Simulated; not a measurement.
**CH3Al (singlet): B3LYP, wB97M-V over a scan of the distance Al1–H3, cc-pVDZ**

Aim: run CH3Al (singlet) with these functionals over a scan of the distance Al1–H3, and hold them against the top wave-function level at the same points.

Computed with an electronic-structure code, Gaussian basis. Level: cc-pVDZ, all electrons in the functionals.

The runs, in order: B3LYP, wB97M-V, at 1.282 Å; 1.397 Å; 1.583 Å; 1.698 Å; 1.906 Å; 2.231 Å; 2.513 Å; 2.911 Å; 3.444 Å; 4.240 Å; 5.477 Å.

23 further runs of the same task are left out: 2 for a known fault of the program, 16 that didn't finish, 5 set aside as unsound or not needed.

## Step 1: The geometry

The geometry derives from a PBE0/def2-TZVP stationary point (not a proven minimum). One bond is set to the value named and the two fragments are kept rigid.

5 atoms, charge 0, spin multiplicity 1.

Atoms are counted from 1 here; the program's logs count them from 0.

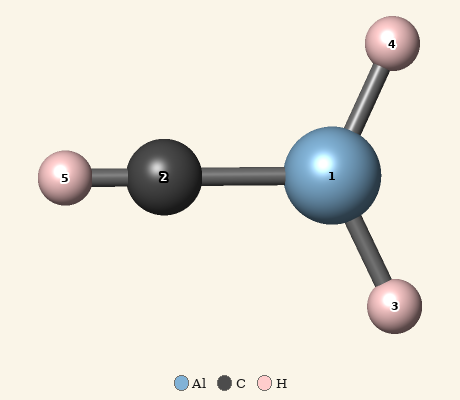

The structure; aluminium light blue, carbon dark grey, hydrogen pink; atoms are numbered from 1 in the order of the file.

No dispersion term is added; wB97M-V holds VV10 nonlocal correlation. B3LYP takes the VWN-RPA correlation.

The geometry shown and the zero of energy belong to the point 1.583 Å. The yardstick, UCCSD(T), and other wave-function levels (R restricted, U unrestricted, valence and pair active spaces) come from earlier runs.

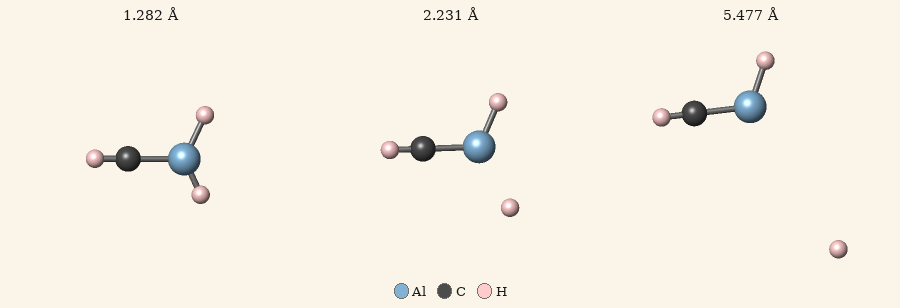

Three points of the scan; sticks are drawn by distance.

## Step 2: B3LYP, 1.282 Å

in.yaml

```yaml
crystal:
  periodic: [false, false, false]
  atoms:
    - {symbol: Al, position_ang: [0.000000, 0.006530, 0.568456]}
    - {symbol: C, position_ang: [0.000000, 0.006530, -1.276591]}
    - {symbol: H, position_ang: [0.000000, 1.166817, 1.113670]}
    - {symbol: H, position_ang: [0.000000, -1.425946, 1.241570]}
    - {symbol: H, position_ang: [0.000000, 0.006530, -2.360280]}
basis:
  gaussian: {orbitals: cc-pVDZ}
magnetization: {spin_polarized: true, initial_magnetization: 0}
hamiltonian: {xc: {name: B3LYP}}
```

The run is started by

```sh
dft run in.yaml --threads 1 --pin off --events-out ev --progress --plain --max-ram 2393MiB
```

Log (excerpt; [...] marks lines left out):

```text
Functional definition: B3LYP
  name "B3LYP"
  cite "Stephens, Devlin, Chabalowski & Frisch, J. Phys. Chem. 98, 11623 (1994) doi:10.1021/j100096a001"
  cite "Becke, Phys. Rev. A 38, 3098 (1988) doi:10.1103/PhysRevA.38.3098"
  cite "Lee, Yang & Parr, Phys. Rev. B 37, 785 (1988) doi:10.1103/PhysRevB.37.785"
  cite "Vosko, Wilk & Nusair, Can. J. Phys. 58, 1200 (1980) doi:10.1139/p80-159"
[...]
443 factors; integrals over basis functions are off by at most 8.5e-4 eV
[...]
mean field -7678.19012129 eV, -282.1682824933 hartree, gradient 6.2e-6 eV, S^2 0.908259; 4 other end points of the search recorded, 0 dependent functions left out
reference -7678.19034629 eV, -282.1682907617 hartree; 11, 11 occupied and 36, 36 virtual orbitals, 443 factors
Total energy: -7678.19034629 eV, -282.1682907617 hartree
```

Wall time 4 s (1 thread of Arm Neoverse V1, shared host).

From the report: ⟨S²⟩ of the determinant 0.908 (pure singlet: 0.00). The determinant is far from a pure spin state, so its energy mixes those of several spin states (harmless only where they are near-degenerate, as at dissociation).

## Step 3: B3LYP, 1.397 Å

in.yaml

```yaml
crystal:
  periodic: [false, false, false]
  atoms:
    - {symbol: Al, position_ang: [0.000000, 0.004033, 0.567283]}
    - {symbol: C, position_ang: [0.000000, 0.004033, -1.277764]}
    - {symbol: H, position_ang: [0.000000, 1.268402, 1.161404]}
    - {symbol: H, position_ang: [0.000000, -1.428443, 1.240397]}
    - {symbol: H, position_ang: [0.000000, 0.004033, -2.361453]}
basis:
  gaussian: {orbitals: cc-pVDZ}
magnetization: {spin_polarized: true, initial_magnetization: 0}
hamiltonian: {xc: {name: B3LYP}}
```

Launched as before.

Log (excerpt; [...] marks lines left out):

```text
Functional definition: B3LYP
  name "B3LYP"
  cite "Stephens, Devlin, Chabalowski & Frisch, J. Phys. Chem. 98, 11623 (1994) doi:10.1021/j100096a001"
  cite "Becke, Phys. Rev. A 38, 3098 (1988) doi:10.1103/PhysRevA.38.3098"
  cite "Lee, Yang & Parr, Phys. Rev. B 37, 785 (1988) doi:10.1103/PhysRevB.37.785"
  cite "Vosko, Wilk & Nusair, Can. J. Phys. 58, 1200 (1980) doi:10.1139/p80-159"
[...]
443 factors; integrals over basis functions are off by at most 8.5e-4 eV
[...]
mean field -7678.81066203 eV, -282.1910869447 hartree, gradient 2.8e-6 eV, S^2 0.909288; 4 other end points of the search recorded, 0 dependent functions left out
reference -7678.81088700 eV, -282.1910952125 hartree; 11, 11 occupied and 36, 36 virtual orbitals, 443 factors
Total energy: -7678.81088700 eV, -282.1910952125 hartree
```

Run time: 4 s. Hardware: 1 thread of Arm Neoverse V1, shared host.

From the report: ⟨S²⟩ of the determinant 0.909 (pure singlet: 0.00). The determinant is far from a pure spin state, so its energy mixes those of several spin states (harmless only where they are near-degenerate, as at dissociation).

## Step 4: B3LYP, 1.583 Å

in.yaml

```yaml
crystal:
  periodic: [false, false, false]
  atoms:
    - {symbol: Al, position_ang: [0.000000, 0.000000, 0.565388]}
    - {symbol: C, position_ang: [0.000000, 0.000000, -1.279659]}
    - {symbol: H, position_ang: [0.000000, 1.432477, 1.238502]}
    - {symbol: H, position_ang: [0.000000, -1.432476, 1.238502]}
    - {symbol: H, position_ang: [0.000000, 0.000000, -2.363348]}
basis:
  gaussian: {orbitals: cc-pVDZ}
magnetization: {spin_polarized: true, initial_magnetization: 0}
hamiltonian: {xc: {name: B3LYP}}
```

Same command.

Log (excerpt; [...] marks lines left out):

```text
Functional definition: B3LYP
  name "B3LYP"
  cite "Stephens, Devlin, Chabalowski & Frisch, J. Phys. Chem. 98, 11623 (1994) doi:10.1021/j100096a001"
  cite "Becke, Phys. Rev. A 38, 3098 (1988) doi:10.1103/PhysRevA.38.3098"
  cite "Lee, Yang & Parr, Phys. Rev. B 37, 785 (1988) doi:10.1103/PhysRevB.37.785"
  cite "Vosko, Wilk & Nusair, Can. J. Phys. 58, 1200 (1980) doi:10.1139/p80-159"
[...]
443 factors; integrals over basis functions are off by at most 8.6e-4 eV
[...]
mean field -7679.11339561 eV, -282.2022121988 hartree, gradient 7.6e-6 eV, S^2 0.911354; 4 other end points of the search recorded, 0 dependent functions left out
reference -7679.11362104 eV, -282.2022204830 hartree; 11, 11 occupied and 36, 36 virtual orbitals, 443 factors
Total energy: -7679.11362104 eV, -282.2022204830 hartree
```

It took 3.9 s on 1 thread of Arm Neoverse V1, shared host.

From the report: ⟨S²⟩ of the determinant 0.911 (pure singlet: 0.00). The determinant is far from a pure spin state, so its energy mixes those of several spin states (harmless only where they are near-degenerate, as at dissociation).

## Step 5: B3LYP, 1.698 Å

in.yaml

```yaml
crystal:
  periodic: [false, false, false]
  atoms:
    - {symbol: Al, position_ang: [0.000000, -0.002502, 0.564212]}
    - {symbol: C, position_ang: [0.000000, -0.002502, -1.280835]}
    - {symbol: H, position_ang: [0.000000, 1.534290, 1.286343]}
    - {symbol: H, position_ang: [0.000000, -1.434978, 1.237326]}
    - {symbol: H, position_ang: [0.000000, -0.002502, -2.364524]}
basis:
  gaussian: {orbitals: cc-pVDZ}
magnetization: {spin_polarized: true, initial_magnetization: 0}
hamiltonian: {xc: {name: B3LYP}}
```

Launched as before.

Log (excerpt; [...] marks lines left out):

```text
Functional definition: B3LYP
  name "B3LYP"
  cite "Stephens, Devlin, Chabalowski & Frisch, J. Phys. Chem. 98, 11623 (1994) doi:10.1021/j100096a001"
  cite "Becke, Phys. Rev. A 38, 3098 (1988) doi:10.1103/PhysRevA.38.3098"
  cite "Lee, Yang & Parr, Phys. Rev. B 37, 785 (1988) doi:10.1103/PhysRevB.37.785"
  cite "Vosko, Wilk & Nusair, Can. J. Phys. 58, 1200 (1980) doi:10.1139/p80-159"
[...]
443 factors; integrals over basis functions are off by at most 9.5e-4 eV
[...]
mean field -7679.04493574 eV, -282.1996963450 hartree, gradient 5.8e-6 eV, S^2 0.912834; 4 other end points of the search recorded, 0 dependent functions left out
reference -7679.04516225 eV, -282.1997046690 hartree; 11, 11 occupied and 36, 36 virtual orbitals, 443 factors
Total energy: -7679.04516225 eV, -282.1997046690 hartree
```

It took 4 s on 1 thread of Arm Neoverse V1, shared host.

From the report: ⟨S²⟩ of the determinant 0.913 (pure singlet: 0.00). The determinant is far from a pure spin state, so its energy mixes those of several spin states (harmless only where they are near-degenerate, as at dissociation).

From 1.583 Å: +1.6 kcal/mol.

## Step 6: B3LYP, 1.906 Å

in.yaml

```yaml
crystal:
  periodic: [false, false, false]
  atoms:
    - {symbol: Al, position_ang: [0.000000, -0.007019, 0.562090]}
    - {symbol: C, position_ang: [0.000000, -0.007019, -1.282957]}
    - {symbol: H, position_ang: [0.000000, 1.718026, 1.372680]}
    - {symbol: H, position_ang: [0.000000, -1.439495, 1.235204]}
    - {symbol: H, position_ang: [0.000000, -0.007019, -2.366646]}
basis:
  gaussian: {orbitals: cc-pVDZ}
magnetization: {spin_polarized: true, initial_magnetization: 0}
hamiltonian: {xc: {name: B3LYP}}
```

The command is unchanged.

Log (excerpt; [...] marks lines left out):

```text
Functional definition: B3LYP
  name "B3LYP"
  cite "Stephens, Devlin, Chabalowski & Frisch, J. Phys. Chem. 98, 11623 (1994) doi:10.1021/j100096a001"
  cite "Becke, Phys. Rev. A 38, 3098 (1988) doi:10.1103/PhysRevA.38.3098"
  cite "Lee, Yang & Parr, Phys. Rev. B 37, 785 (1988) doi:10.1103/PhysRevB.37.785"
  cite "Vosko, Wilk & Nusair, Can. J. Phys. 58, 1200 (1980) doi:10.1139/p80-159"
[...]
443 factors; integrals over basis functions are off by at most 1.1e-3 eV
[...]
mean field -7678.66730396 eV, -282.1858186331 hartree, gradient 7.9e-6 eV, S^2 0.915629; 4 other end points of the search recorded, 0 dependent functions left out
reference -7678.66753304 eV, -282.1858270512 hartree; 11, 11 occupied and 36, 36 virtual orbitals, 443 factors
Total energy: -7678.66753304 eV, -282.1858270512 hartree
```

Run time: 4 s. Hardware: 1 thread of Arm Neoverse V1, shared host.

From the report: ⟨S²⟩ of the determinant 0.916 (pure singlet: 0.00). The determinant is far from a pure spin state, so its energy mixes those of several spin states (harmless only where they are near-degenerate, as at dissociation).

From 1.583 Å: +10.3 kcal/mol.

## Step 7: B3LYP, 2.231 Å

in.yaml

```yaml
crystal:
  periodic: [false, false, false]
  atoms:
    - {symbol: Al, position_ang: [0.000000, -0.014075, 0.558774]}
    - {symbol: C, position_ang: [0.000000, -0.014075, -1.286273]}
    - {symbol: H, position_ang: [0.000000, 2.005114, 1.507582]}
    - {symbol: H, position_ang: [0.000000, -1.446551, 1.231888]}
    - {symbol: H, position_ang: [0.000000, -0.014075, -2.369962]}
basis:
  gaussian: {orbitals: cc-pVDZ}
magnetization: {spin_polarized: true, initial_magnetization: 0}
hamiltonian: {xc: {name: B3LYP}}
```

Same command.

Log (excerpt; [...] marks lines left out):

```text
Functional definition: B3LYP
  name "B3LYP"
  cite "Stephens, Devlin, Chabalowski & Frisch, J. Phys. Chem. 98, 11623 (1994) doi:10.1021/j100096a001"
  cite "Becke, Phys. Rev. A 38, 3098 (1988) doi:10.1103/PhysRevA.38.3098"
  cite "Lee, Yang & Parr, Phys. Rev. B 37, 785 (1988) doi:10.1103/PhysRevB.37.785"
  cite "Vosko, Wilk & Nusair, Can. J. Phys. 58, 1200 (1980) doi:10.1139/p80-159"
[...]
443 factors; integrals over basis functions are off by at most 1.0e-3 eV
[...]
mean field -7677.83087862 eV, -282.1550805685 hartree, gradient 2.5e-6 eV, S^2 0.919877; 4 other end points of the search recorded, 0 dependent functions left out
reference -7677.83111056 eV, -282.1550890924 hartree; 11, 11 occupied and 36, 36 virtual orbitals, 443 factors
Total energy: -7677.83111056 eV, -282.1550890924 hartree
```

Wall time 4.5 s (1 thread of Arm Neoverse V1, shared host).

From the report: ⟨S²⟩ of the determinant 0.920 (pure singlet: 0.00). The determinant is far from a pure spin state, so its energy mixes those of several spin states (harmless only where they are near-degenerate, as at dissociation).

From 1.583 Å: +29.6 kcal/mol.

## Step 8: B3LYP, 2.513 Å

in.yaml

```yaml
crystal:
  periodic: [false, false, false]
  atoms:
    - {symbol: Al, position_ang: [0.000000, -0.020198, 0.555897]}
    - {symbol: C, position_ang: [0.000000, -0.020198, -1.289150]}
    - {symbol: H, position_ang: [0.000000, 2.254219, 1.624635]}
    - {symbol: H, position_ang: [0.000000, -1.452674, 1.229011]}
    - {symbol: H, position_ang: [0.000000, -0.020198, -2.372839]}
basis:
  gaussian: {orbitals: cc-pVDZ}
magnetization: {spin_polarized: true, initial_magnetization: 0}
hamiltonian: {xc: {name: B3LYP}}
```

Same command.

Log (excerpt; [...] marks lines left out):

```text
Functional definition: B3LYP
  name "B3LYP"
  cite "Stephens, Devlin, Chabalowski & Frisch, J. Phys. Chem. 98, 11623 (1994) doi:10.1021/j100096a001"
  cite "Becke, Phys. Rev. A 38, 3098 (1988) doi:10.1103/PhysRevA.38.3098"
  cite "Lee, Yang & Parr, Phys. Rev. B 37, 785 (1988) doi:10.1103/PhysRevB.37.785"
  cite "Vosko, Wilk & Nusair, Can. J. Phys. 58, 1200 (1980) doi:10.1139/p80-159"
[...]
443 factors; integrals over basis functions are off by at most 9.0e-4 eV
[...]
mean field -7677.10157609 eV, -282.1282791950 hartree, gradient 1.8e-6 eV, S^2 0.923057; 6 other end points of the search recorded, 0 dependent functions left out
reference -7677.10181257 eV, -282.1282878856 hartree; 11, 11 occupied and 36, 36 virtual orbitals, 443 factors
Total energy: -7677.10181257 eV, -282.1282878856 hartree
```

Run time: 6.5 s. Hardware: 1 thread of Arm Neoverse V1, shared host.

From the report: ⟨S²⟩ of the determinant 0.923 (pure singlet: 0.00). The determinant is far from a pure spin state, so its energy mixes those of several spin states (harmless only where they are near-degenerate, as at dissociation).

From 1.583 Å: +46.4 kcal/mol.

## Step 9: B3LYP, 2.911 Å

in.yaml

```yaml
crystal:
  periodic: [false, false, false]
  atoms:
    - {symbol: Al, position_ang: [0.000000, -0.028839, 0.551837]}
    - {symbol: C, position_ang: [0.000000, -0.028839, -1.293210]}
    - {symbol: H, position_ang: [0.000000, 2.605791, 1.789837]}
    - {symbol: H, position_ang: [0.000000, -1.461315, 1.224951]}
    - {symbol: H, position_ang: [0.000000, -0.028839, -2.376899]}
basis:
  gaussian: {orbitals: cc-pVDZ}
magnetization: {spin_polarized: true, initial_magnetization: 0}
hamiltonian: {xc: {name: B3LYP}}
```

Same command.

Log (excerpt; [...] marks lines left out):

```text
Functional definition: B3LYP
  name "B3LYP"
  cite "Stephens, Devlin, Chabalowski & Frisch, J. Phys. Chem. 98, 11623 (1994) doi:10.1021/j100096a001"
  cite "Becke, Phys. Rev. A 38, 3098 (1988) doi:10.1103/PhysRevA.38.3098"
  cite "Lee, Yang & Parr, Phys. Rev. B 37, 785 (1988) doi:10.1103/PhysRevB.37.785"
  cite "Vosko, Wilk & Nusair, Can. J. Phys. 58, 1200 (1980) doi:10.1139/p80-159"
[...]
443 factors; integrals over basis functions are off by at most 9.2e-4 eV
[...]
mean field -7676.39632897 eV, -282.1023618414 hartree, gradient 3.1e-6 eV, S^2 1.263607; 8 other end points of the search recorded, 0 dependent functions left out
reference -7676.39657791 eV, -282.1023709898 hartree; 11, 11 occupied and 36, 36 virtual orbitals, 443 factors
Total energy: -7676.39657791 eV, -282.1023709898 hartree
```

It took 14 s on 1 thread of Arm Neoverse V1, shared host.

From the report: ⟨S²⟩ of the determinant 1.264 (pure singlet: 0.00). The determinant is far from a pure spin state, so its energy mixes those of several spin states (harmless only where they are near-degenerate, as at dissociation).

From 1.583 Å: +62.7 kcal/mol.

(Part 1 of 3 ends here.)
